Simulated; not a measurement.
# C8H17N3Ti: single points with varied inputs

Aim: run C8H17N3Ti under a spread of inputs, and see what each costs and gives.

Computed with an electronic-structure code, Gaussian basis. Level: the settings change from run to run.

### Step 1. The relaxed structure

The geometry comes from an earlier relaxation with PBE0-D4 in a triple-zeta def2 set; it is a stationary point, not always the lowest conformer.

SMILES `C[N](C)[Ti]1234([NH2])([NH2])[C@@H]5[C@H]1[C@H]2[C@@]3(C)[C@@H]54`, 29 atoms, charge 0, spin multiplicity 1.

Atoms are counted from 1 here; the program's logs count them from 0.

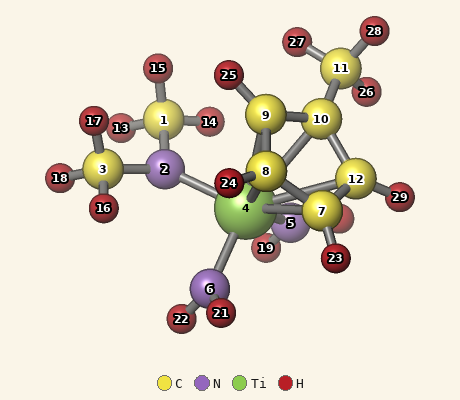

The structure; carbon yellow, nitrogen purple, titanium green, hydrogen red; atoms are numbered from 1 in the order of the file.

### Step 2. PBE0/def2-TZVP

This run has charge +1, multiplicity 2, high accuracy.

Contents of in.yaml:

```yaml
crystal:
  periodic: [false, false, false]
  atoms:
    - {symbol: C, position_ang: [0.345523, 2.425879, -0.527723]}
    - {symbol: N, position_ang: [-0.226115, 1.595636, 0.501429]}
    - {symbol: C, position_ang: [0.057348, 2.119457, 1.813447]}
    - {symbol: Ti, position_ang: [-0.765770, -0.215304, 0.200909]}
    - {symbol: N, position_ang: [-1.634082, 0.015090, -1.489497]}
    - {symbol: N, position_ang: [-2.014509, -0.403060, 1.637989]}
    - {symbol: C, position_ang: [-0.220880, -2.521543, 0.622131]}
    - {symbol: C, position_ang: [0.664047, -1.697243, 1.347049]}
    - {symbol: C, position_ang: [1.439570, -0.970733, 0.418110]}
    - {symbol: C, position_ang: [1.034596, -1.336470, -0.885543]}
    - {symbol: C, position_ang: [1.619247, -0.836614, -2.162571]}
    - {symbol: C, position_ang: [0.004621, -2.296133, -0.746503]}
    - {symbol: H, position_ang: [-0.023417, 3.459611, -0.445907]}
    - {symbol: H, position_ang: [0.083643, 2.045027, -1.515347]}
    - {symbol: H, position_ang: [1.444985, 2.476404, -0.455607]}
    - {symbol: H, position_ang: [-0.416664, 1.505998, 2.579983]}
    - {symbol: H, position_ang: [1.140075, 2.154117, 2.019243]}
    - {symbol: H, position_ang: [-0.316995, 3.149771, 1.912141]}
    - {symbol: H, position_ang: [-2.343846, 0.731084, -1.580072]}
    - {symbol: H, position_ang: [-1.665754, -0.586758, -2.296992]}
    - {symbol: H, position_ang: [-2.180416, -1.178765, 2.259237]}
    - {symbol: H, position_ang: [-2.766581, 0.267865, 1.731676]}
    - {symbol: H, position_ang: [-0.971561, -3.174773, 1.040479]}
    - {symbol: H, position_ang: [0.714755, -1.606973, 2.421818]}
    - {symbol: H, position_ang: [2.200340, -0.241655, 0.657411]}
    - {symbol: H, position_ang: [0.881215, -0.831783, -2.965757]}
    - {symbol: H, position_ang: [2.002278, 0.179380, -2.053925]}
    - {symbol: H, position_ang: [2.452566, -1.472519, -2.477472]}
    - {symbol: H, position_ang: [-0.538186, -2.755005, -1.560138]}
basis:
  gaussian: {orbitals: def2-TZVP}
total_charge: 1
magnetization: {spin_polarized: true, initial_magnetization: 1}
hamiltonian: {xc: {name: PBE0}}
accuracy: high
output: {forces: true}
```

Started as:

```console
> dft run in.yaml --threads 11 --pin off --events-out ev --progress --plain --max-ram 120832MiB --backend cuda --devices 0, --max-vram 75GiB
```

Standard output (excerpt; [...] marks lines left out):

```text
Functional definition: PBE0
  name "PBE0"
  cite "Adamo & Barone, J. Chem. Phys. 110, 6158 (1999) doi:10.1063/1.478522"
  cite "Perdew, Burke & Ernzerhof, Phys. Rev. Lett. 77, 3865 (1996) doi:10.1103/PhysRevLett.77.3865"
  parent pbe
[...]
9383 factors; integrals over basis functions are off by at most 1.9e-7 eV
[...]
mean field -36138.11536090 eV, -1328.0512442187 hartree, gradient 4.4e-8 eV, S^2 0.762422; 4 other end points of the search recorded, 0 dependent functions left out
[...]
reference -36138.11536569 eV, -1328.0512443946 hartree; 54, 53 occupied and 434, 435 virtual orbitals, 9383 factors
Total energy: -36138.11536569 eV, -1328.0512443946 hartree
Atom 0 at     0.345523     2.425879    -0.527723 Å, force    -0.327537     0.218584    -0.651677 eV/Å
Atom 1 at    -0.226115     1.595636     0.501429 Å, force     2.449411     2.605948     0.642565 eV/Å
Atom 2 at     0.057348     2.119457     1.813447 Å, force    -0.445252     0.026131     0.585276 eV/Å
Atom 3 at    -0.765770    -0.215304     0.200909 Å, force    -2.003924    -3.396677    -0.666490 eV/Å
Atom 4 at    -1.634082     0.015090    -1.489497 Å, force     0.395070     0.007495     0.696479 eV/Å
Atom 5 at    -2.014509    -0.403060     1.637989 Å, force     0.523894     0.172337    -0.547859 eV/Å
Atom 6 at    -0.220880    -2.521543     0.622131 Å, force     0.006714     0.246489     0.393696 eV/Å
[...]
Atom 13 at     0.083643     2.045027    -1.515347 Å, force     0.018057    -0.018341     0.080556 eV/Å
Atom 14 at     1.444985     2.476404    -0.455607 Å, force    -0.193285    -0.077837     0.248864 eV/Å
Atom 15 at    -0.416664     1.505998     2.579983 Å, force     0.035105     0.007227    -0.070904 eV/Å
Atom 16 at     1.140075     2.154117     2.019243 Å, force    -0.119662     0.002247    -0.292216 eV/Å
Atom 17 at    -0.316995     3.149771     1.912141 Å, force     0.081527    -0.081102    -0.112997 eV/Å
Atom 18 at    -2.343846     0.731084    -1.580072 Å, force    -0.282514    -0.047303    -0.007149 eV/Å
Atom 19 at    -1.665754    -0.586758    -2.296992 Å, force     0.066891     0.056131    -0.136996 eV/Å
Atom 20 at    -2.180416    -1.178765     2.259237 Å, force     0.047703     0.027432     0.182433 eV/Å
Atom 21 at    -2.766581     0.267865     1.731676 Å, force    -0.287901    -0.059813    -0.081410 eV/Å
Atom 22 at    -0.971561    -3.174773     1.040479 Å, force     0.022679    -0.048897     0.010979 eV/Å
Atom 23 at     0.714755    -1.606973     2.421818 Å, force     0.040921    -0.066055     0.019585 eV/Å
Atom 24 at     2.200340    -0.241655     0.657411 Å, force     0.148334    -0.107354     0.009585 eV/Å
Atom 25 at     0.881215    -0.831783    -2.965757 Å, force     0.039188    -0.036880    -0.004266 eV/Å
Atom 26 at     2.002278     0.179380    -2.053925 Å, force     0.061759    -0.024043    -0.019610 eV/Å
Atom 27 at     2.452566    -1.472519    -2.477472 Å, force    -0.023901     0.018734     0.029880 eV/Å
Atom 28 at    -0.538186    -2.755005    -1.560138 Å, force     0.024369    -0.038989    -0.002954 eV/Å
Dipole moment:    -0.045466     0.748400     0.163079 e Å
```

It took 13 s on 1 × H100 with 11 threads of AMD EPYC 7R13, shared host; peak host memory 2.5 GiB.

Largest force 4.000 eV/Å, ⟨S²⟩ 0.762.

### Step 3. B97/def2-mTZVPP

Options: charge +1, multiplicity 2, a grid of angular degree 47, high accuracy.

in.yaml: that of step 2 with these lines changed.

```diff
@@ -33,7 +33,6 @@
 basis:
-  gaussian: {orbitals: def2-TZVP}
+  gaussian: {orbitals: def2-mTZVPP, final_grid: {core_spheres: 20, valence_spheres: 16, degree: 47}}
 total_charge: 1
 magnetization: {spin_polarized: true, initial_magnetization: 1}
-hamiltonian: {xc: {name: PBE0}}
+hamiltonian: {xc: {name: B97}}
 accuracy: high
-output: {forces: true}
```

Same command.

Standard output (excerpt; [...] marks lines left out):

```text
Functional definition: B97
  name "B97"
  cite "Becke, J. Chem. Phys. 107, 8554 (1997) doi:10.1063/1.475007"
[...]
      + integral(e_c_pw_opposite_spin*poly(b97_u_opposite, cos0, cos1, cos2))
7627 factors; integrals over basis functions are off by at most 1.5e-7 eV
[...]
mean field -36151.43062416 eV, -1328.5405711180 hartree, gradient 7.9e-8 eV, S^2 0.761295; 6 other end points of the search recorded, 0 dependent functions left out
reference -36151.43062781 eV, -1328.5405712522 hartree; 54, 53 occupied and 288, 289 virtual orbitals, 7627 factors
Total energy: -36151.43062781 eV, -1328.5405712522 hartree
```

Wall time 8.5 s (1 × H100 with 11 threads of AMD EPYC 7R13, shared host).

⟨S²⟩ 0.761.

### Step 4. BHLYP/def2-mTZVP

This run has atoms shaken by 0.03 Å.

Contents of in.yaml:

```yaml
crystal:
  periodic: [false, false, false]
  atoms:
    - {symbol: C, position_ang: [0.348536, 2.422833, -0.554212]}
    - {symbol: N, position_ang: [-0.265230, 1.586715, 0.472870]}
    - {symbol: C, position_ang: [0.031481, 2.116417, 1.827522]}
    - {symbol: Ti, position_ang: [-0.775738, -0.195426, 0.181673]}
    - {symbol: N, position_ang: [-1.638369, -0.000340, -1.485272]}
    - {symbol: N, position_ang: [-2.044224, -0.408562, 1.644306]}
    - {symbol: C, position_ang: [-0.201772, -2.567743, 0.601167]}
    - {symbol: C, position_ang: [0.652648, -1.707288, 1.316367]}
    - {symbol: C, position_ang: [1.432403, -0.947788, 0.418931]}
    - {symbol: C, position_ang: [1.067359, -1.314774, -0.938875]}
    - {symbol: C, position_ang: [1.605476, -0.842837, -2.158367]}
    - {symbol: C, position_ang: [0.021104, -2.248561, -0.700379]}
    - {symbol: H, position_ang: [0.010543, 3.460601, -0.508457]}
    - {symbol: H, position_ang: [0.104020, 2.011783, -1.484864]}
    - {symbol: H, position_ang: [1.471980, 2.483516, -0.450847]}
    - {symbol: H, position_ang: [-0.408502, 1.481211, 2.544711]}
    - {symbol: H, position_ang: [1.180077, 2.169810, 2.081401]}
    - {symbol: H, position_ang: [-0.331731, 3.125472, 1.869711]}
    - {symbol: H, position_ang: [-2.341653, 0.734166, -1.586686]}
    - {symbol: H, position_ang: [-1.661229, -0.631097, -2.274540]}
    - {symbol: H, position_ang: [-2.186050, -1.161207, 2.294296]}
    - {symbol: H, position_ang: [-2.794023, 0.252075, 1.678110]}
    - {symbol: H, position_ang: [-1.001113, -3.222985, 1.002612]}
    - {symbol: H, position_ang: [0.689636, -1.583683, 2.424954]}
    - {symbol: H, position_ang: [2.199492, -0.174934, 0.650330]}
    - {symbol: H, position_ang: [0.840424, -0.810413, -2.977476]}
    - {symbol: H, position_ang: [1.985486, 0.156619, -2.126068]}
    - {symbol: H, position_ang: [2.433667, -1.483526, -2.507015]}
    - {symbol: H, position_ang: [-0.580808, -2.764297, -1.566133]}
basis:
  gaussian: {orbitals: def2-mTZVP}
hamiltonian: {xc: {name: BHLYP}}
output: {forces: true}
```

Same command.

Standard output (excerpt; [...] marks lines left out):

```text
Functional definition: BHLYP
  name "BHLYP"
  cite "Becke, J. Chem. Phys. 98, 1372 (1993) doi:10.1063/1.464304"
  cite "Becke, Phys. Rev. A 38, 3098 (1988) doi:10.1103/PhysRevA.38.3098"
  cite "Lee, Yang & Parr, Phys. Rev. B 37, 785 (1988) doi:10.1103/PhysRevB.37.785"
[...]
2823 factors; integrals over basis functions are off by at most 1.2e-3 eV
[...]
mean field -36154.08221169 eV, -1328.6380151626 hartree, gradient 3.5e-5 eV, S^2 0.000000; 0 other end points of the search recorded, 0 dependent functions left out
[...]
reference -36154.08249516 eV, -1328.6380255798 hartree; 54, 54 occupied and 239, 239 virtual orbitals, 2823 factors
Total energy: -36154.08249516 eV, -1328.6380255798 hartree
Atom 0 at     0.348536     2.422833    -0.554212 Å, force     1.046357     0.225273     1.494005 eV/Å
[...]
Atom 19 at    -1.661229    -0.631097    -2.274540 Å, force    -0.131482     0.318329     0.250216 eV/Å
Atom 20 at    -2.186050    -1.161207     2.294296 Å, force    -0.109981     0.136456    -0.098967 eV/Å
Atom 21 at    -2.794023     0.252075     1.678110 Å, force    -0.336794     0.071962     0.220595 eV/Å
Atom 22 at    -1.001113    -3.222985     1.002612 Å, force     1.049999     0.760618    -0.486140 eV/Å
Atom 23 at     0.689636    -1.583683     2.424954 Å, force    -0.007423    -0.255027    -1.437888 eV/Å
Atom 24 at     2.199492    -0.174934     0.650330 Å, force    -0.966867    -1.038358    -0.009018 eV/Å
Atom 25 at     0.840424    -0.810413    -2.977476 Å, force     0.762907    -0.275712     0.799184 eV/Å
Atom 26 at     1.985486     0.156619    -2.126068 Å, force     0.259155     0.428733     0.343850 eV/Å
Atom 27 at     2.433667    -1.483526    -2.507015 Å, force    -0.423066     0.282318     0.090825 eV/Å
Atom 28 at    -0.580808    -2.764297    -1.566133 Å, force     1.456987     1.238396     1.886021 eV/Å
Dipole moment:     0.000144     0.011804    -0.111858 e Å
```

Wall time 1.8 s (1 × H100 with 11 threads of AMD EPYC 7R13, shared host).

Largest force 6.008 eV/Å, dipole 0.54 D.

### Step 5. HF/def2-SVPD

Options: a point charge of 1.00 e beside it, the search for lower states set to light.

Contents of in.yaml:

```yaml
crystal:
  periodic: [false, false, false]
  atoms:
    - {symbol: C, position_ang: [0.345523, 2.425879, -0.527723]}
    - {symbol: N, position_ang: [-0.226115, 1.595636, 0.501429]}
    - {symbol: C, position_ang: [0.057348, 2.119457, 1.813447]}
    - {symbol: Ti, position_ang: [-0.765770, -0.215304, 0.200909]}
    - {symbol: N, position_ang: [-1.634082, 0.015090, -1.489497]}
    - {symbol: N, position_ang: [-2.014509, -0.403060, 1.637989]}
    - {symbol: C, position_ang: [-0.220880, -2.521543, 0.622131]}
    - {symbol: C, position_ang: [0.664047, -1.697243, 1.347049]}
    - {symbol: C, position_ang: [1.439570, -0.970733, 0.418110]}
    - {symbol: C, position_ang: [1.034596, -1.336470, -0.885543]}
    - {symbol: C, position_ang: [1.619247, -0.836614, -2.162571]}
    - {symbol: C, position_ang: [0.004621, -2.296133, -0.746503]}
    - {symbol: H, position_ang: [-0.023417, 3.459611, -0.445907]}
    - {symbol: H, position_ang: [0.083643, 2.045027, -1.515347]}
    - {symbol: H, position_ang: [1.444985, 2.476404, -0.455607]}
    - {symbol: H, position_ang: [-0.416664, 1.505998, 2.579983]}
    - {symbol: H, position_ang: [1.140075, 2.154117, 2.019243]}
    - {symbol: H, position_ang: [-0.316995, 3.149771, 1.912141]}
    - {symbol: H, position_ang: [-2.343846, 0.731084, -1.580072]}
    - {symbol: H, position_ang: [-1.665754, -0.586758, -2.296992]}
    - {symbol: H, position_ang: [-2.180416, -1.178765, 2.259237]}
    - {symbol: H, position_ang: [-2.766581, 0.267865, 1.731676]}
    - {symbol: H, position_ang: [-0.971561, -3.174773, 1.040479]}
    - {symbol: H, position_ang: [0.714755, -1.606973, 2.421818]}
    - {symbol: H, position_ang: [2.200340, -0.241655, 0.657411]}
    - {symbol: H, position_ang: [0.881215, -0.831783, -2.965757]}
    - {symbol: H, position_ang: [2.002278, 0.179380, -2.053925]}
    - {symbol: H, position_ang: [2.452566, -1.472519, -2.477472]}
    - {symbol: H, position_ang: [-0.538186, -2.755005, -1.560138]}
basis:
  gaussian: {orbitals: def2-SVPD, point_charges: [{charge: 1.00, position_ang: [6.234, -0.566, -0.565]}]}
hamiltonian: {xc: {name: HF}}
scf: {lower_state_search: light}
output: {forces: true}
```

Same command.

Standard output (excerpt; [...] marks lines left out):

```text
Functional definition: HF
  name "HF"
  cite "Fock, Z. Phys. 61, 126 (1930) doi:10.1007/BF01340294"
  parent pbe
[...]
3900 factors; integrals over basis functions are off by at most 1.0e-3 eV
[...]
mean field -36033.89237603 eV, -1324.2211201696 hartree, gradient 2.4e-5 eV, S^2 0.000000; 0 other end points of the search recorded, 0 dependent functions left out
[...]
reference -36033.89237603 eV, -1324.2211201696 hartree; 54, 54 occupied and 336, 336 virtual orbitals, 3900 factors
Total energy: -36033.89237603 eV, -1324.2211201696 hartree
Atom 0 at     0.345523     2.425879    -0.527723 Å, force    -0.117954     0.138193    -0.180996 eV/Å
Atom 1 at    -0.226115     1.595636     0.501429 Å, force     0.167405    -0.048345    -0.043915 eV/Å
Atom 2 at     0.057348     2.119457     1.813447 Å, force    -0.104023     0.096060     0.240830 eV/Å
[...]
Atom 19 at    -1.665754    -0.586758    -2.296992 Å, force    -0.066760     0.268693     0.359088 eV/Å
Atom 20 at    -2.180416    -1.178765     2.259237 Å, force     0.023817     0.345705    -0.268421 eV/Å
Atom 21 at    -2.766581     0.267865     1.731676 Å, force     0.316068    -0.284961    -0.019156 eV/Å
Atom 22 at    -0.971561    -3.174773     1.040479 Å, force     0.072214     0.063920    -0.038213 eV/Å
Atom 23 at     0.714755    -1.606973     2.421818 Å, force    -0.015539    -0.013922    -0.091087 eV/Å
Atom 24 at     2.200340    -0.241655     0.657411 Å, force    -0.127746     0.033449     0.035226 eV/Å
Atom 25 at     0.881215    -0.831783    -2.965757 Å, force     0.154367     0.011893     0.064121 eV/Å
Atom 26 at     2.002278     0.179380    -2.053925 Å, force    -0.074522    -0.013702    -0.029666 eV/Å
Atom 27 at     2.452566    -1.472519    -2.477472 Å, force    -0.047784    -0.042503    -0.070778 eV/Å
Atom 28 at    -0.538186    -2.755005    -1.560138 Å, force     0.042972     0.041677     0.092399 eV/Å
Dipole moment:    -0.404380    -0.173946    -0.024034 e Å
```

It took 2.3 s on 1 × H100 with 11 threads of AMD EPYC 7R13, shared host.

Largest force 0.953 eV/Å, dipole 2.12 D.

### Step 6. CAM-B3LYP/STO-3G

This run has charge +1, multiplicity 2, D4 dispersion.

in.yaml: that of step 5 with these lines changed.

```diff
@@ -33,5 +33,5 @@
 basis:
-  gaussian: {orbitals: def2-SVPD, point_charges: [{charge: 1.00, position_ang: [6.234, -0.566, -0.565]}]}
-hamiltonian: {xc: {name: HF}}
-scf: {lower_state_search: light}
-output: {forces: true}
+  gaussian: {orbitals: STO-3G}
+total_charge: 1
+magnetization: {spin_polarized: true, initial_magnetization: 1}
+hamiltonian: {xc: {name: CAM-B3LYP}, dispersion: d4}
```

Started as:

```console
> dft run in.yaml --threads 11 --pin off --events-out ev --progress --plain --max-ram 120832MiB --backend cpu
```

Standard output (excerpt; [...] marks lines left out):

```text
Functional definition: CAM-B3LYP
  name "CAM-B3LYP"
  cite "Yanai, Tew & Handy, Chem. Phys. Lett. 393, 51 (2004) doi:10.1016/j.cplett.2004.06.011"
  cite "Iikura, Tsuneda, Yanai & Hirao, J. Chem. Phys. 115, 3540 (2001) doi:10.1063/1.1383587"
  cite "Becke, Phys. Rev. A 38, 3098 (1988) doi:10.1103/PhysRevA.38.3098"
  cite "Lee, Yang & Parr, Phys. Rev. B 37, 785 (1988) doi:10.1103/PhysRevB.37.785"
  cite "Vosko, Wilk & Nusair, Can. J. Phys. 58, 1200 (1980) doi:10.1139/p80-159"
[...]
  # Exact exchange under (alpha + beta erf(omega r))/r, Becke's under what is left of 1/r.
[...]
1274 factors; integrals over basis functions are off by at most 6.6e-5 eV
444 factors; integrals over basis functions are off by at most 2.1e-6 eV
[...]
mean field -35750.99812627 eV, -1313.8249482434 hartree, gradient 7.4e-6 eV, S^2 0.757942; 4 other end points of the search recorded, 0 dependent functions left out
reference -35750.99828330 eV, -1313.8249540144 hartree; 54, 53 occupied and 36, 37 virtual orbitals, 1274 factors
Total energy: -35751.76729974 eV, -1313.8532148470 hartree
```

Wall time 4 s (11 threads of AMD EPYC 7R13, shared host).

⟨S²⟩ 0.758.

### Step 7. PBE-QIDH/def2-TZVP

Options: charge -1, multiplicity 2.

in.yaml: that of step 6 with these lines changed.

```diff
@@ -33,5 +33,6 @@
 basis:
-  gaussian: {orbitals: STO-3G}
-total_charge: 1
+  gaussian: {orbitals: def2-TZVP}
+total_charge: -1
 magnetization: {spin_polarized: true, initial_magnetization: 1}
-hamiltonian: {xc: {name: CAM-B3LYP}, dispersion: d4}
+hamiltonian: {xc: {name: PBE-QIDH}}
+output: {forces: true}
```

Started as:

```console
> dft run in.yaml --threads 11 --pin off --events-out ev --progress --plain --max-ram 120832MiB --backend cuda --devices 0, --max-vram 75GiB
```

Standard output (excerpt; [...] marks lines left out):

```text
Functional definition: PBE-QIDH
  name "PBE-QIDH"
  cite "Brémond, Sancho-García, Pérez-Jiménez & Adamo, J. Chem. Phys. 141, 031101 (2014) doi:10.1063/1.4890314"
  cite "Perdew, Burke & Ernzerhof, Phys. Rev. Lett. 77, 3865 (1996) doi:10.1103/PhysRevLett.77.3865"
[...]
3434 factors; integrals over basis functions are off by at most 1.3e-3 eV
[...]
mean field -36115.07051124 eV, -1327.2043616141 hartree, gradient 1.6e-6 eV, S^2 0.755632; 6 other end points of the search recorded, 0 dependent functions left out
16 core orbitals not correlated: weight in the atoms' cores, before any rotation towards them, 1.000 or more for the frozen orbitals, at most 0.000 for the correlated occupied ones
reference -36115.07053189 eV, -1327.2043623729 hartree; 39, 38 occupied and 433, 434 virtual orbitals, 3434 factors
second order -72.37819803 eV of doubles, -0.00000000 eV of singles
[...]
Atom 19 at    -1.665754    -0.586758    -2.296992 Å, force    -0.251079    -0.027309     0.094391 eV/Å
Atom 20 at    -2.180416    -1.178765     2.259237 Å, force    -0.189071     0.006136    -0.137775 eV/Å
Atom 21 at    -2.766581     0.267865     1.731676 Å, force     0.067048    -0.035812     0.284243 eV/Å
Atom 22 at    -0.971561    -3.174773     1.040479 Å, force     0.016007     0.120735    -0.028780 eV/Å
Atom 23 at     0.714755    -1.606973     2.421818 Å, force    -0.038164     0.029174    -0.112624 eV/Å
Atom 24 at     2.200340    -0.241655     0.657411 Å, force    -0.107075    -0.007337    -0.019900 eV/Å
Atom 25 at     0.881215    -0.831783    -2.965757 Å, force     0.018584     0.048086     0.084944 eV/Å
Atom 26 at     2.002278     0.179380    -2.053925 Å, force    -0.071263    -0.070684    -0.002106 eV/Å
Atom 27 at     2.452566    -1.472519    -2.477472 Å, force    -0.002627     0.048251    -0.063091 eV/Å
Atom 28 at    -0.538186    -2.755005    -1.560138 Å, force    -0.005444     0.098549     0.058580 eV/Å
Dipole moment:     0.282816    -0.189786    -0.150720 e Å
```

Wall time 14 s (1 × H100 with 11 threads of AMD EPYC 7R13, shared host); peak host memory 5.6 GiB.

Largest force 1.787 eV/Å, ⟨S²⟩ 0.756.

(Part 1 of 2 ends here.)
